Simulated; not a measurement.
# Phonons of TlBi₂

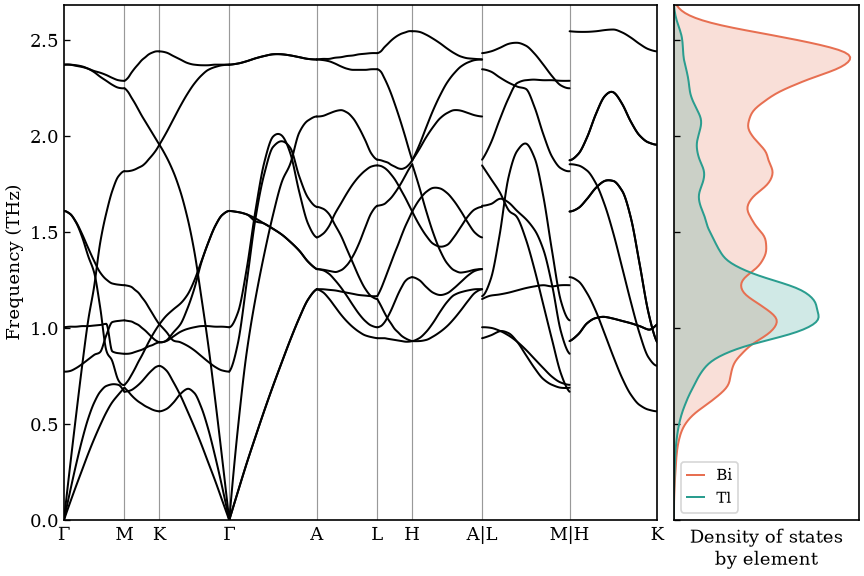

TlBi₂, hexagonal, space group P6/mmm (No. 191); a = 5.557 Å and c = 3.328 Å. Frequencies computed with LDA from force constants that density-functional perturbation theory gave on 2 × 2 × 4 wavevectors, at the computed lattice constants. The density of states beside it is slightly smoothed.

Half of the modes lie below 1.47 THz, and the density of states is highest near 1.05 THz. Next to Γ, towards M, the slopes of the three acoustic branches are 0.9, 1.4 and 2.7 km/s; these are the speeds of sound in that direction. Along Γ–A, for example, the two lowest branches coincide: they are the transverse acoustic pair, which reaches 1.20 THz at A.

| point | frequencies (THz) |
| --- | --- |
| Γ | 0.00 (3×), 0.77, 1.00, 1.61 (2×), 2.37 (2×) |
| M | 0.67, 0.69, 0.70, 0.87, 1.04, 1.22, 1.82, 2.25, 2.29 |
| K | 0.57, 0.80, 0.93 (2×), 1.02 (2×), 1.95 (2×), 2.44 |
| A | 1.20 (2×), 1.31 (2×), 1.47, 1.63, 2.10, 2.40 (2×) |
| L | 0.95, 1.00, 1.15, 1.17, 1.64, 1.85, 1.88, 2.35, 2.43 |
| H | 0.93 (2×), 1.27, 1.61 (2×), 1.85, 1.87 (2×), 2.55 |

Measured cost: 25 min on 4 threads of Intel Xeon at 2.50GHz (Skylake/Cascade Lake), shared host (DFPT phonons, LDA, TlBi2, 3 atoms, k-mesh 12×12×16, cutoff 420 eV, q-mesh 2×2×4).
